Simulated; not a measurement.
# How much light MgTe reflects

MgTe, hexagonal, space group P6₃mc (No. 186), a = 4.520 Å and c = 7.330 Å. The run used LDA, for independent particles, on a mesh of 6 × 6 × 3 k-points, with Gaussian lines of 0.17 eV full width. The curve follows from the dielectric function for the field across the optic axis.

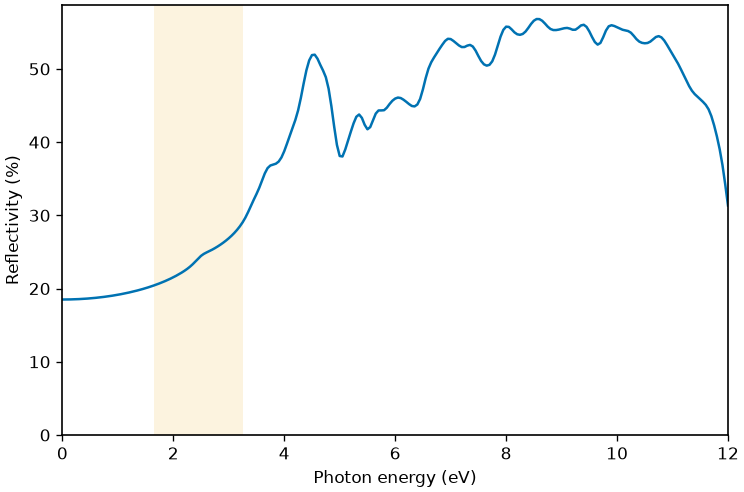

At normal incidence a surface in air reflects 21.5 % of light of 2.0 eV. Visible light is shaded.

Small bumps, above all near the onset, can be left over from the k-mesh. The attraction between electron and hole is left out; it would move strength to lower energies. Local fields are left out too. Two errors of the gap work against each other: LDA as a rule makes it too small, and leaving out spin–orbit coupling, which is sizeable for Te, as a rule makes it too large.

Unless a measurement is named, the values are calculated.

Run time: 72 s on 4 threads of Intel Xeon at 2.50GHz (Skylake/Cascade Lake), shared host (SCF and optical response, LDA, MgTe, 4 atoms, k-mesh 6×6×4, cutoff 420 eV, dense mesh 6×6×3).
